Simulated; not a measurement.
# Valence photoemission of Sc₂CCl₂ monolayer: which shell makes which peak

Sc₂CCl₂ monolayer, a = 3.376 Å in the plane. Calculated with the PBEsol functional (a plane-wave cutoff of 420 eV and 12 × 12 × 1 k-points). Each shell's density of states is weighted with its atomic cross section and broadened (Gaussian of 0.15 eV, Lorentzian of 0.05 eV growing by 0.05 eV per eV of depth). Atoms further below the surface count less.

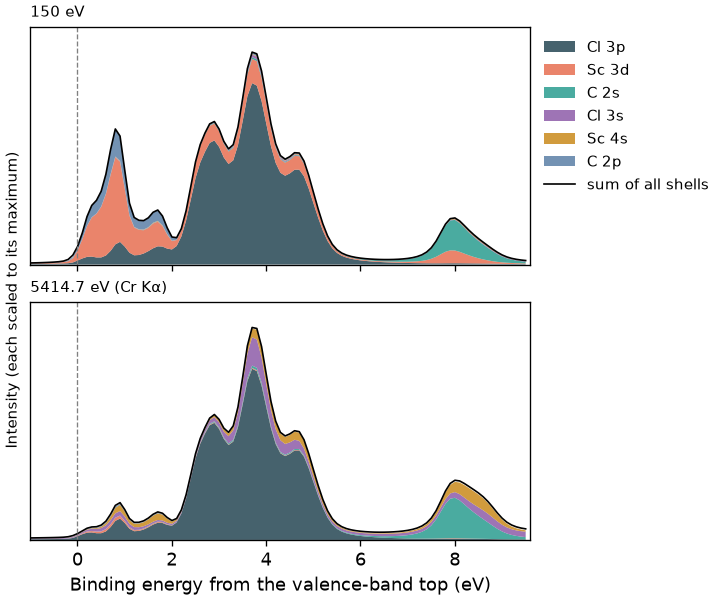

At 150 eV the plotted intensity is mainly Cl 3p (62 %) with Sc 3d (24 %). At 5414.7 eV the plotted intensity is mostly Cl 3p (68 %) with Cl 3s (11 %). The share of Cl 3s grows the most on going to the higher photon energy. Between 150 and 5414.7 eV the cross section per electron falls by a factor of 450000 for Sc 3d and of 16000 for Cl 3p. Other strong lines lie outside the plot: Cl 3s at 15.1 eV (with 5414.7 eV photons) and Sc 3p at 26.7 eV.

Kohn–Sham levels stand in for ionisation energies here, which is an approximation.

Cost of the run (SCF, states at listed k-points, fields at the nuclei and DOS, PBEsol, Sc2CCl2, 5 atoms, k-mesh 12×12×1, cutoff 420 eV): 9.2 s of wall time on 2 threads of Arm Neoverse V2, shared host.
